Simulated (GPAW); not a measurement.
# The O K edge of IrO₃

IrO₃ in the cubic space group Pm3̄m; a = 3.791 Å. The absorbing O atom has two Ir at 1.90 Å as nearest neighbours. GPAW gave the spectrum, with LDA and dipole transitions into the empty bands. One of the 16 atoms of the repeated cell carries a core hole, and the excited electron sits in the lowest empty state. The lines are broadened by a Gaussian of 0.9 eV full width that widens to 3.5 eV at 25 eV.

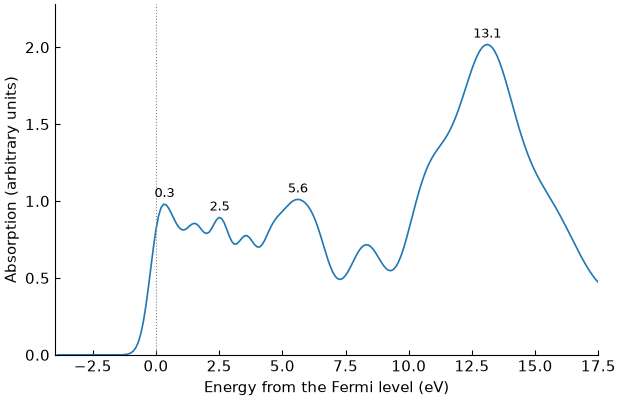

## Read from the plot

1. Which states does this edge probe?
2. At what energy does the absorption peak in the range shown?
3. At what energy does the curve first reach half of its greatest height?

## Answers

1. The curve maps the empty p states around the O atom, as the electron comes from a 1s level.
2. 13.1 eV above the Fermi level.
3. At about 5.5 eV.

The holes repeat every 6.6 Å, close enough that they may still act on each other. Part of the fall towards the end of the range may be lost weight, since the method's partial waves grow incomplete there. Whether IrO₃ takes this structure at room conditions isn't tested here.

Values given without a source come from calculations.

Wall times of the underlying runs (GPAW, LDA, IrO3, cutoff 500 eV), all on 4 MPI ranks of Intel Xeon Platinum 8559C (Emerald Rapids), shared host:

| run | atoms | k-mesh | spectrum's k-mesh | empty bands | core hole | wall time |
| --- | --- | --- | --- | --- | --- | --- |
| SCF | 4 | 7×7×7 | – | – | – | 7.8 s |
| core-level spectrum | 16 | 4×4×4 | 5×5×5 | 152 | XCH | 5.8 min |
